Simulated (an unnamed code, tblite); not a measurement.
# The cluster Ga₂H−: spin states and exact exchange

Aim: set other spin states of the cluster Ga₂H− against its singlet, on many levels of theory.

The runs use the unnamed code, Gaussian basis; as each input shows.

The runs, in order: triplet, relaxed (GFN1-xTB, GFN2-xTB, PBE0-D4/def2-TZVPD, PBE-D4/def2-TZVPD, r2SCAN-D4/def2-TZVPD, CAM-B3LYP-D4/def2-TZVPD, ωB97M-V/def2-TZVPD, HSE06-D4/def2-TZVPD, BHLYP-D4/def2-TZVPD, HF/def2-TZVPD, LC-ωPBE(0.10)/def2-TZVPD, LC-ωPBE(0.15)/def2-TZVPD, LC-ωPBE(0.20)/def2-TZVPD, LC-ωPBE(0.30)/def2-TZVPD, HF/STO-3G, CCSD(T)/def2-TZVPPD, MP2/def2-TZVPD, RPA/def2-TZVPD); quintet, relaxed (GFN1-xTB, GFN2-xTB, PBE0-D4/def2-TZVPD, PBE-D4/def2-TZVPD, r2SCAN-D4/def2-TZVPD, CAM-B3LYP-D4/def2-TZVPD, ωB97M-V/def2-TZVPD, HSE06-D4/def2-TZVPD, BHLYP-D4/def2-TZVPD, HF/def2-TZVPD, LC-ωPBE(0.10)/def2-TZVPD, LC-ωPBE(0.15)/def2-TZVPD, LC-ωPBE(0.20)/def2-TZVPD, LC-ωPBE(0.30)/def2-TZVPD, HF/STO-3G, CCSD(T)/def2-TZVPPD, MP2/def2-TZVPD, RPA/def2-TZVPD); broken-symmetry singlet, at the geometry of the singlet (PBE0-D4/def2-TZVPD, PBE-D4/def2-TZVPD, r2SCAN-D4/def2-TZVPD); the singlet's energies come from earlier runs.

1 further run of the same task is left out (it didn't finish). Runs told in other sessions of the task aren't counted.

## 1. The structure

The singlet was relaxed beforehand with r2SCAN-D4/def2-TZVPD. At that level it is the lowest of the isomers that a small search found.

3 atoms, charge -1, spin multiplicity 1.

Atoms are counted from 1 here; the program's logs count them from 0.

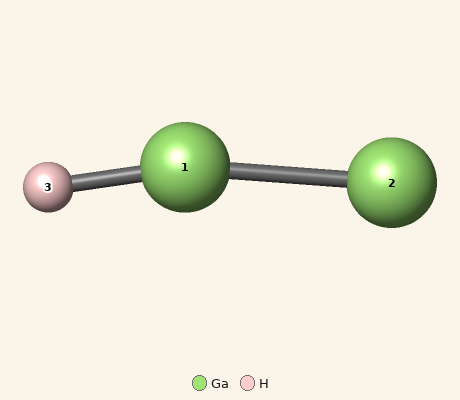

The geometry (gallium green, hydrogen pink); atoms are numbered from 1 in the order of the file.

The ion is computed in the gas phase, without counter-ions or solvent.

## 2. Relaxing the triplet

in.yaml

```yaml
crystal:
  periodic: [false, false, false]
  atoms:
    - {symbol: Ga, position_ang: [-0.262721, -0.119151, -0.109602]}
    - {symbol: Ga, position_ang: [1.313217, 0.737465, 1.567169]}
    - {symbol: H, position_ang: [-1.050496, -0.618314, -1.457566]}
basis:
  gaussian: {orbitals: def2-TZVPD}
total_charge: -1
magnetization: {spin_polarized: true, initial_magnetization: 2}
hamiltonian: {xc: r2scan, dispersion: d4}
scf: {lower_state_search: "off"}
output: {orbitals: {seedname: orbitals}}
relax: {f_tol: 0.02, max_steps: 100}
```

Launch:

```sh
> dft run in.yaml --threads 4 --pin off --events-out ev --progress --plain --max-ram 3916MiB
```

What it wrote, shortened:

```text
Functional definition: r2SCAN
  name "r2SCAN"
  cite "Furness, Kaplan, Ning, Perdew & Sun, J. Phys. Chem. Lett. 11, 8208 (2020) doi:10.1021/acs.jpclett.0c02405"
  cite "Furness, Kaplan, Ning, Perdew & Sun, J. Phys. Chem. Lett. 11, 9248 (2020) doi:10.1021/acs.jpclett.0c03077"
  parent r2scan
[...]
803 factors; their error is unknown
[...]
mean field -104771.61897979 eV, -3850.2859807533 hartree, gradient 4.3e-6 eV, S^2 2.019032; 0 other end points of the search recorded, 0 dependent functions left out
[...]
reference -104771.61899966 eV, -3850.2859814835 hartree; 33, 31 occupied and 84, 86 virtual orbitals, 803 factors
[...]
relax step   6: F+E_penalty+E_count = -104771.63645746 eV  Δ(F+E_penalty+E_count) = -6.662e-5 eV  max|allowed force component| = 1.071e-2 eV/Å  Δτ_max = 0.0121 Å  (23 SCF iters, accepted)
Total energy: -104771.63647710 eV, -3850.2866237675 hartree
Atom 0 at    -0.155174    -0.088120    -0.192212 Å, force    -0.008136    -0.004708    -0.010705 eV/Å
Atom 1 at     1.269500     0.724842     1.600681 Å, force     0.000619     0.000375     0.000937 eV/Å
Atom 2 at    -1.114326    -0.636722    -1.408468 Å, force     0.007517     0.004332     0.009768 eV/Å
Dipole moment:    -0.016530    -0.009443    -0.020879 e Å
Checks for a lower state left out: stability, starts, cluster_reference, orbital_swaps, neighbouring_geometries, increment
```

Wall time 9 s (4 threads of Arm Neoverse V2, shared host).

Relaxation path:

```csv
step,energy from step 1 (eV),largest force component (eV/Å)
1,0.0000,0.1362
2,-0.0023,0.0206
3,-0.0026,0.0155
4,-0.0036,0.0444
5,-0.0039,0.0309
6,-0.0039,0.0107
```

The force was under the threshold of 0.02 eV/Å already at step 3, but the program went on to step 6.

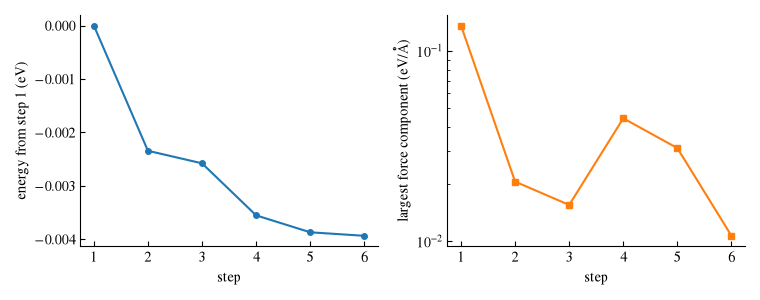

Energy and largest force along the relaxation.

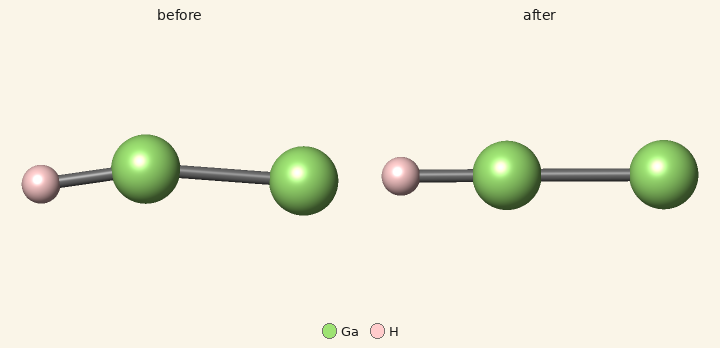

Before and after, at one scale.

Distances of close pairs at the start and the end, largest changes first:

```csv
bond,before (Å),after (Å),change (Å)
Ga1–Ga2,2.455,2.430,-0.025
Ga1–H3,1.639,1.643,+0.004
```

## 3. Triplet, GFN1-xTB

Tight binding, by tblite at 300 K electronic temperature and without a spin-polarisation term:

```python
tblite.interface.Calculator('GFN1-xTB', numbers, positions, charge=-1, uhf=2).singlepoint()
```

Energy -88.9189 eV.

## 4. Triplet, GFN2-xTB

Tight binding, by tblite at 300 K electronic temperature and without a spin-polarisation term:

```python
tblite.interface.Calculator('GFN2-xTB', numbers, positions, charge=-1, uhf=2).singlepoint()
```

Energy -79.9431 eV.

## 5. Triplet, PBE0-D4/def2-TZVPD

start.molden holds the orbitals of an earlier run on this state, given as this run's starting guess.

in.yaml

```yaml
crystal:
  periodic: [false, false, false]
  atoms:
    - {symbol: Ga, position_ang: [-0.155174, -0.088120, -0.192212]}
    - {symbol: Ga, position_ang: [1.269500, 0.724842, 1.600681]}
    - {symbol: H, position_ang: [-1.114326, -0.636722, -1.408468]}
basis:
  gaussian: {orbitals: def2-TZVPD, initial_orbitals: start.molden}
total_charge: -1
magnetization: {spin_polarized: true, initial_magnetization: 2}
hamiltonian: {xc: pbe0, dispersion: d4}
output: {orbitals: {seedname: orbitals}}
```

The command is unchanged.

What it wrote, shortened:

```text
Functional definition: PBE0
  name "PBE0"
  cite "Adamo & Barone, J. Chem. Phys. 110, 6158 (1999) doi:10.1063/1.478522"
  cite "Perdew, Burke & Ernzerhof, Phys. Rev. Lett. 77, 3865 (1996) doi:10.1103/PhysRevLett.77.3865"
  parent pbe
[...]
766 factors; integrals over basis functions are off by at most 9.5e-4 eV
[...]
mean field -104758.35922540 eV, -3849.7986937673 hartree, gradient 2.0e-5 eV, S^2 2.008145; 1 other end points of the search recorded, 0 dependent functions left out
reference -104758.35925267 eV, -3849.7986947693 hartree; 33, 31 occupied and 84, 86 virtual orbitals, 766 factors
Total energy: -104758.41800425 eV, -3849.8008538502 hartree
```

Run time: 2.2 s. Hardware: 4 threads of Arm Neoverse V2, shared host.

Report: HOMO 0.27 eV, LUMO 2.68 eV (over both spins); ⟨S²⟩ 2.008 (pure: 2.00). Doubts: highest occupied level lies above zero.

## 6. Triplet, PBE-D4/def2-TZVPD

Changes to in.yaml since step 5:

```diff
@@ -10,3 +10,4 @@
 magnetization: {spin_polarized: true, initial_magnetization: 2}
-hamiltonian: {xc: pbe0, dispersion: d4}
+hamiltonian: {xc: pbe, dispersion: d4}
+scf: {omitted_lower_state_checks: [starts]}
 output: {orbitals: {seedname: orbitals}}
```

The command is unchanged.

What it wrote, shortened:

```text
Functional definition: PBE
  name "PBE"
  cite "Perdew, Burke & Ernzerhof, Phys. Rev. Lett. 77, 3865 (1996) doi:10.1103/PhysRevLett.77.3865"
  parent pbe
[...]
803 factors; their error is unknown
[...]
mean field -104756.40391714 eV, -3849.7268375139 hartree, gradient 1.8e-5 eV, S^2 2.005270; 0 other end points of the search recorded, 0 dependent functions left out
reference -104756.40395370 eV, -3849.7268388575 hartree; 33, 31 occupied and 84, 86 virtual orbitals, 803 factors
Total energy: -104756.47269580 eV, -3849.7293650831 hartree
Checks for a lower state left out: starts
```

Wall time 1 s (4 threads of Arm Neoverse V2, shared host).

HOMO 0.99 eV, LUMO 1.96 eV (over both spins); ⟨S²⟩ 2.005 (pure: 2.00). Doubts: highest occupied level lies above zero.

## 7. Triplet, r2SCAN-D4/def2-TZVPD

Changes to in.yaml since step 6:

```diff
@@ -10,3 +10,3 @@
 magnetization: {spin_polarized: true, initial_magnetization: 2}
-hamiltonian: {xc: pbe, dispersion: d4}
+hamiltonian: {xc: r2scan, dispersion: d4}
 scf: {omitted_lower_state_checks: [starts]}
```

Launched as before.

What it wrote, shortened:

```text
Functional definition: r2SCAN
  name "r2SCAN"
  cite "Furness, Kaplan, Ning, Perdew & Sun, J. Phys. Chem. Lett. 11, 8208 (2020) doi:10.1021/acs.jpclett.0c02405"
  cite "Furness, Kaplan, Ning, Perdew & Sun, J. Phys. Chem. Lett. 11, 9248 (2020) doi:10.1021/acs.jpclett.0c03077"
  parent r2scan
[...]
803 factors; their error is unknown
[...]
mean field -104771.62289511 eV, -3850.2861246388 hartree, gradient 2.1e-5 eV, S^2 2.016231; 0 other end points of the search recorded, 0 dependent functions left out
reference -104771.62291475 eV, -3850.2861253605 hartree; 33, 31 occupied and 84, 86 virtual orbitals, 803 factors
Total energy: -104771.63647711 eV, -3850.2866237679 hartree
Checks for a lower state left out: starts
```

Wall time 2.4 s (4 threads of Arm Neoverse V2, shared host).

HOMO 0.68 eV, LUMO 2.24 eV (over both spins); ⟨S²⟩ 2.016 (pure: 2.00). Doubts: highest occupied level lies above zero.

## 8. Triplet, CAM-B3LYP-D4/def2-TZVPD

Changes to in.yaml since step 7:

```diff
@@ -10,3 +10,3 @@
 magnetization: {spin_polarized: true, initial_magnetization: 2}
-hamiltonian: {xc: r2scan, dispersion: d4}
+hamiltonian: {xc: {name: CAM-B3LYP}, dispersion: d4}
 scf: {omitted_lower_state_checks: [starts]}
```

Launched as before.

What it wrote, shortened:

```text
Functional definition: CAM-B3LYP
  name "CAM-B3LYP"
  cite "Yanai, Tew & Handy, Chem. Phys. Lett. 393, 51 (2004) doi:10.1016/j.cplett.2004.06.011"
  cite "Iikura, Tsuneda, Yanai & Hirao, J. Chem. Phys. 115, 3540 (2001) doi:10.1063/1.1383587"
  cite "Becke, Phys. Rev. A 38, 3098 (1988) doi:10.1103/PhysRevA.38.3098"
  cite "Lee, Yang & Parr, Phys. Rev. B 37, 785 (1988) doi:10.1103/PhysRevB.37.785"
[...]
766 factors; integrals over basis functions are off by at most 9.5e-4 eV
242 factors; integrals over basis functions are off by at most 1.6e-4 eV
[...]
mean field -104778.34880644 eV, -3850.5332973208 hartree, gradient 9.1e-6 eV, S^2 2.005930; 0 other end points of the search recorded, 0 dependent functions left out
reference -104778.34890393 eV, -3850.5333009035 hartree; 33, 31 occupied and 84, 86 virtual orbitals, 766 factors
Total energy: -104778.41171445 eV, -3850.5356091476 hartree
Checks for a lower state left out: starts
```

Wall time 1.9 s (4 threads of Arm Neoverse V2, shared host).

Report: HOMO -0.51 eV, LUMO 3.56 eV (over both spins); ⟨S²⟩ 2.006 (pure: 2.00).

## 9. Triplet, ωB97M-V/def2-TZVPD

Changes to in.yaml since step 8:

```diff
@@ -10,3 +10,3 @@
 magnetization: {spin_polarized: true, initial_magnetization: 2}
-hamiltonian: {xc: {name: CAM-B3LYP}, dispersion: d4}
+hamiltonian: {xc: {name: wB97M-V}}
 scf: {omitted_lower_state_checks: [starts]}
```

The command is unchanged.

What it wrote, shortened:

```text
Functional definition: wB97M-V
  name "wB97M-V"
  cite "Mardirossian & Head-Gordon, J. Chem. Phys. 144, 214110 (2016) doi:10.1063/1.4952647"
  cite "Becke, J. Chem. Phys. 107, 8554 (1997) doi:10.1063/1.475007"
  cite "Vydrov & Van Voorhis, J. Chem. Phys. 133, 244103 (2010) doi:10.1063/1.3521275"
  # Of w^i u^j: cxij and so on, Table III.
[...]
  gx(w, u) = 1 - cx + cx01*u + cx10*w
[...]
766 factors; integrals over basis functions are off by at most 9.5e-4 eV
227 factors; integrals over basis functions are off by at most 1.0e-4 eV
[...]
mean field -104766.17685396 eV, -3850.0859863179 hartree, gradient 1.5e-5 eV, S^2 2.005218; 0 other end points of the search recorded, 0 dependent functions left out
reference -104766.17689678 eV, -3850.0859878915 hartree; 33, 31 occupied and 84, 86 virtual orbitals, 766 factors
Total energy: -104766.17689678 eV, -3850.0859878915 hartree
Checks for a lower state left out: starts
```

Wall time 5.5 s (4 threads of Arm Neoverse V2, shared host).

From the report: HOMO -1.26 eV, LUMO 4.15 eV (over both spins); ⟨S²⟩ 2.005 (pure: 2.00).

## 10. Triplet, HSE06-D4/def2-TZVPD

Changes to in.yaml since step 9:

```diff
@@ -10,3 +10,3 @@
 magnetization: {spin_polarized: true, initial_magnetization: 2}
-hamiltonian: {xc: {name: wB97M-V}}
+hamiltonian: {xc: hse06, dispersion: d4}
 scf: {omitted_lower_state_checks: [starts]}
```

The command is unchanged.

What it wrote, shortened:

```text
Functional definition: HSE06
  name "HSE06"
  cite "Heyd, Scuseria & Ernzerhof, J. Chem. Phys. 118, 8207 (2003) doi:10.1063/1.1564060"
  cite "Krukau, Vydrov, Izmaylov & Scuseria, J. Chem. Phys. 125, 224106 (2006) doi:10.1063/1.2404663"
  cite "Heyd & Scuseria, J. Chem. Phys. 120, 7274 (2004) doi:10.1063/1.1668634"
  cite "Ernzerhof & Perdew, J. Chem. Phys. 109, 3313 (1998) doi:10.1063/1.476928"
[...]
766 factors; integrals over basis functions are off by at most 9.5e-4 eV
84 factors; integrals over basis functions are off by at most 1.4e-5 eV
[...]
mean field -104758.34247544 eV, -3849.7980782176 hartree, gradient 2.7e-5 eV, S^2 2.008182; 0 other end points of the search recorded, 0 dependent functions left out
reference -104758.34251171 eV, -3849.7980795506 hartree; 33, 31 occupied and 84, 86 virtual orbitals, 766 factors
Total energy: -104758.39963939 eV, -3849.8001789540 hartree
Checks for a lower state left out: starts
```

Wall time 1.7 s (4 threads of Arm Neoverse V2, shared host).

From the report: HOMO 0.63 eV, LUMO 2.31 eV (over both spins); ⟨S²⟩ 2.008 (pure: 2.00). Doubts: highest occupied level lies above zero.

## 11. Triplet, BHLYP-D4/def2-TZVPD

Changes to in.yaml since step 10:

```diff
@@ -10,3 +10,3 @@
 magnetization: {spin_polarized: true, initial_magnetization: 2}
-hamiltonian: {xc: hse06, dispersion: d4}
+hamiltonian: {xc: {name: BHLYP}, dispersion: d4}
 scf: {omitted_lower_state_checks: [starts]}
```

The command is unchanged.

What it wrote, shortened:

```text
Functional definition: BHLYP
  name "BHLYP"
  cite "Becke, J. Chem. Phys. 98, 1372 (1993) doi:10.1063/1.464304"
  cite "Becke, Phys. Rev. A 38, 3098 (1988) doi:10.1103/PhysRevA.38.3098"
  cite "Lee, Yang & Parr, Phys. Rev. B 37, 785 (1988) doi:10.1103/PhysRevB.37.785"
[...]
766 factors; integrals over basis functions are off by at most 9.5e-4 eV
[...]
mean field -104770.53745723 eV, -3850.2462355323 hartree, gradient 1.6e-5 eV, S^2 2.007360; 0 other end points of the search recorded, 0 dependent functions left out
reference -104770.53759100 eV, -3850.2462404482 hartree; 33, 31 occupied and 84, 86 virtual orbitals, 766 factors
Total energy: -104770.66699608 eV, -3850.2509959971 hartree
Checks for a lower state left out: starts
```

Wall time 1.8 s (4 threads of Arm Neoverse V2, shared host).

Report: HOMO -0.12 eV, LUMO 3.35 eV (over both spins); ⟨S²⟩ 2.007 (pure: 2.00).

## 12. Triplet, HF/def2-TZVPD

Changes to in.yaml since step 11:

```diff
@@ -10,3 +10,3 @@
 magnetization: {spin_polarized: true, initial_magnetization: 2}
-hamiltonian: {xc: {name: BHLYP}, dispersion: d4}
+hamiltonian: {xc: hf}
 scf: {omitted_lower_state_checks: [starts]}
```

Launched as before.

What it wrote, shortened:

```text
Functional definition: HF
  name "HF"
  cite "Fock, Z. Phys. 61, 126 (1930) doi:10.1007/BF01340294"
  parent pbe
[...]
766 factors; integrals over basis functions are off by at most 9.5e-4 eV
[...]
mean field -104683.95199965 eV, -3847.0642786559 hartree, gradient 3.0e-5 eV, S^2 2.046357; 0 other end points of the search recorded, 0 dependent functions left out
reference -104683.95199965 eV, -3847.0642786559 hartree; 33, 31 occupied and 84, 86 virtual orbitals, 766 factors
Total energy: -104683.95199965 eV, -3847.0642786559 hartree
Checks for a lower state left out: starts
```

It took 1.1 s on 4 threads of Arm Neoverse V2, shared host.

From the report: HOMO -1.36 eV, LUMO 4.84 eV (over both spins); ⟨S²⟩ 2.046 (pure: 2.00).

## 13. Triplet, LC-ωPBE(0.10)/def2-TZVPD

Changes to in.yaml since step 12:

```diff
@@ -10,3 +10,3 @@
 magnetization: {spin_polarized: true, initial_magnetization: 2}
-hamiltonian: {xc: hf}
+hamiltonian: {xc: {name: LC-wPBE, parameters: {omega: 0.1/bohr}}}
 scf: {omitted_lower_state_checks: [starts]}
```

Same command.

What it wrote, shortened:

```text
Functional definition: LC-wPBE
  name "LC-wPBE"
  cite "Vydrov & Scuseria, J. Chem. Phys. 125, 234109 (2006) doi:10.1063/1.2409292"
  cite "Heyd & Scuseria, J. Chem. Phys. 120, 7274 (2004) doi:10.1063/1.1668634"
  cite "Ernzerhof & Perdew, J. Chem. Phys. 109, 3313 (1998) doi:10.1063/1.476928"
  cite "Perdew, Burke & Ernzerhof, Phys. Rev. Lett. 77, 3865 (1996) doi:10.1103/PhysRevLett.77.3865"
  parent pbe
[...]
  with omega = 0.1/bohr from the input
[...]
803 factors; their error is unknown
69 factors; integrals over basis functions are off by at most 4.8e-5 eV
[...]
mean field -104756.47626584 eV, -3849.7294962797 hartree, gradient 1.1e-5 eV, S^2 2.004813; 0 other end points of the search recorded, 0 dependent functions left out
reference -104756.47626592 eV, -3849.7294962828 hartree; 33, 31 occupied and 84, 86 virtual orbitals, 803 factors
Total energy: -104756.47626592 eV, -3849.7294962828 hartree
Checks for a lower state left out: starts
```

Wall time 1.9 s (4 threads of Arm Neoverse V2, shared host).

Report: HOMO -0.35 eV, LUMO 3.32 eV (over both spins); ⟨S²⟩ 2.005 (pure: 2.00).

## 14. Triplet, LC-ωPBE(0.15)/def2-TZVPD

Changes to in.yaml since step 13:

```diff
@@ -10,3 +10,3 @@
 magnetization: {spin_polarized: true, initial_magnetization: 2}
-hamiltonian: {xc: {name: LC-wPBE, parameters: {omega: 0.1/bohr}}}
+hamiltonian: {xc: {name: LC-wPBE, parameters: {omega: 0.15/bohr}}}
 scf: {omitted_lower_state_checks: [starts]}
```

Launched as before.

What it wrote, shortened:

```text
Functional definition: LC-wPBE
  name "LC-wPBE"
  cite "Vydrov & Scuseria, J. Chem. Phys. 125, 234109 (2006) doi:10.1063/1.2409292"
  cite "Heyd & Scuseria, J. Chem. Phys. 120, 7274 (2004) doi:10.1063/1.1668634"
  cite "Ernzerhof & Perdew, J. Chem. Phys. 109, 3313 (1998) doi:10.1063/1.476928"
  cite "Perdew, Burke & Ernzerhof, Phys. Rev. Lett. 77, 3865 (1996) doi:10.1103/PhysRevLett.77.3865"
  parent pbe
[...]
  with omega = 0.15/bohr from the input
[...]
803 factors; their error is unknown
107 factors; integrals over basis functions are off by at most 5.5e-5 eV
[...]
mean field -104756.56807561 eV, -3849.7328702265 hartree, gradient 2.2e-5 eV, S^2 2.005982; 0 other end points of the search recorded, 0 dependent functions left out
reference -104756.56807564 eV, -3849.7328702278 hartree; 33, 31 occupied and 84, 86 virtual orbitals, 803 factors
Total energy: -104756.56807564 eV, -3849.7328702278 hartree
Checks for a lower state left out: starts
```

Wall time 1.3 s (4 threads of Arm Neoverse V2, shared host).

From the report: HOMO -0.81 eV, LUMO 3.83 eV (over both spins); ⟨S²⟩ 2.006 (pure: 2.00).

## 15. Triplet, LC-ωPBE(0.20)/def2-TZVPD

Changes to in.yaml since step 14:

```diff
@@ -10,3 +10,3 @@
 magnetization: {spin_polarized: true, initial_magnetization: 2}
-hamiltonian: {xc: {name: LC-wPBE, parameters: {omega: 0.15/bohr}}}
+hamiltonian: {xc: {name: LC-wPBE, parameters: {omega: 0.2/bohr}}}
 scf: {omitted_lower_state_checks: [starts]}
```

Launched as before.

What it wrote, shortened:

```text
Functional definition: LC-wPBE
  name "LC-wPBE"
  cite "Vydrov & Scuseria, J. Chem. Phys. 125, 234109 (2006) doi:10.1063/1.2409292"
  cite "Heyd & Scuseria, J. Chem. Phys. 120, 7274 (2004) doi:10.1063/1.1668634"
  cite "Ernzerhof & Perdew, J. Chem. Phys. 109, 3313 (1998) doi:10.1063/1.476928"
  cite "Perdew, Burke & Ernzerhof, Phys. Rev. Lett. 77, 3865 (1996) doi:10.1103/PhysRevLett.77.3865"
  parent pbe
[...]
  with omega = 0.2/bohr from the input
[...]
803 factors; their error is unknown
161 factors; integrals over basis functions are off by at most 1.9e-5 eV
[...]
mean field -104756.70789080 eV, -3849.7380083400 hartree, gradient 1.9e-5 eV, S^2 2.007793; 0 other end points of the search recorded, 0 dependent functions left out
reference -104756.70789082 eV, -3849.7380083407 hartree; 33, 31 occupied and 84, 86 virtual orbitals, 803 factors
Total energy: -104756.70789082 eV, -3849.7380083407 hartree
Checks for a lower state left out: starts
```

It took 1.4 s on 4 threads of Arm Neoverse V2, shared host.

HOMO -1.12 eV, LUMO 4.18 eV (over both spins); ⟨S²⟩ 2.008 (pure: 2.00).

## 16. Triplet, LC-ωPBE(0.30)/def2-TZVPD

Changes to in.yaml since step 15:

```diff
@@ -10,3 +10,3 @@
 magnetization: {spin_polarized: true, initial_magnetization: 2}
-hamiltonian: {xc: {name: LC-wPBE, parameters: {omega: 0.2/bohr}}}
+hamiltonian: {xc: {name: LC-wPBE, parameters: {omega: 0.3/bohr}}}
 scf: {omitted_lower_state_checks: [starts]}
```

The command is unchanged.

What it wrote, shortened:

```text
Functional definition: LC-wPBE
  name "LC-wPBE"
  cite "Vydrov & Scuseria, J. Chem. Phys. 125, 234109 (2006) doi:10.1063/1.2409292"
  cite "Heyd & Scuseria, J. Chem. Phys. 120, 7274 (2004) doi:10.1063/1.1668634"
  cite "Ernzerhof & Perdew, J. Chem. Phys. 109, 3313 (1998) doi:10.1063/1.476928"
  cite "Perdew, Burke & Ernzerhof, Phys. Rev. Lett. 77, 3865 (1996) doi:10.1103/PhysRevLett.77.3865"
  parent pbe
[...]
  with omega = 0.3/bohr from the input
[...]
803 factors; their error is unknown
227 factors; integrals over basis functions are off by at most 1.0e-4 eV
[...]
mean field -104757.16793109 eV, -3849.7549145088 hartree, gradient 1.0e-5 eV, S^2 2.012378; 0 other end points of the search recorded, 0 dependent functions left out
reference -104757.16793110 eV, -3849.7549145091 hartree; 33, 31 occupied and 84, 86 virtual orbitals, 803 factors
Total energy: -104757.16793110 eV, -3849.7549145091 hartree
Checks for a lower state left out: starts
```

Wall time 1.4 s (4 threads of Arm Neoverse V2, shared host).

From the report: HOMO -1.51 eV, LUMO 4.55 eV (over both spins); ⟨S²⟩ 2.012 (pure: 2.00).

## 17. Triplet, HF/STO-3G

Changes to in.yaml since step 16:

```diff
@@ -7,6 +7,6 @@
 basis:
-  gaussian: {orbitals: def2-TZVPD, initial_orbitals: start.molden}
+  gaussian: {orbitals: STO-3G}
 total_charge: -1
 magnetization: {spin_polarized: true, initial_magnetization: 2}
-hamiltonian: {xc: {name: LC-wPBE, parameters: {omega: 0.3/bohr}}}
+hamiltonian: {xc: hf}
 scf: {omitted_lower_state_checks: [starts]}
```

Same command.

What it wrote, shortened:

```text
Functional definition: HF
  name "HF"
  cite "Fock, Z. Phys. 61, 126 (1930) doi:10.1007/BF01340294"
  parent pbe
[...]
358 factors; integrals over basis functions are off by at most 3.9e-5 eV
[...]
mean field -103469.85812877 eV, -3802.4471518436 hartree, gradient 3.0e-6 eV, S^2 3.704150; 1 other end points of the search recorded, 0 dependent functions left out
reference -103469.85812877 eV, -3802.4471518436 hartree; 33, 31 occupied and 4, 6 virtual orbitals, 358 factors
Total energy: -103469.85812877 eV, -3802.4471518436 hartree
Checks for a lower state left out: starts
```

Run time: 1.1 s. Hardware: 4 threads of Arm Neoverse V2, shared host.

From the report: HOMO 1.88 eV, LUMO 9.45 eV (over both spins); ⟨S²⟩ 3.704 (pure: 2.00); the next solution that the search met lies 0.018 eV higher. Doubts: spin contamination, highest occupied level lies above zero.

(Part 1 of 3 ends here.)
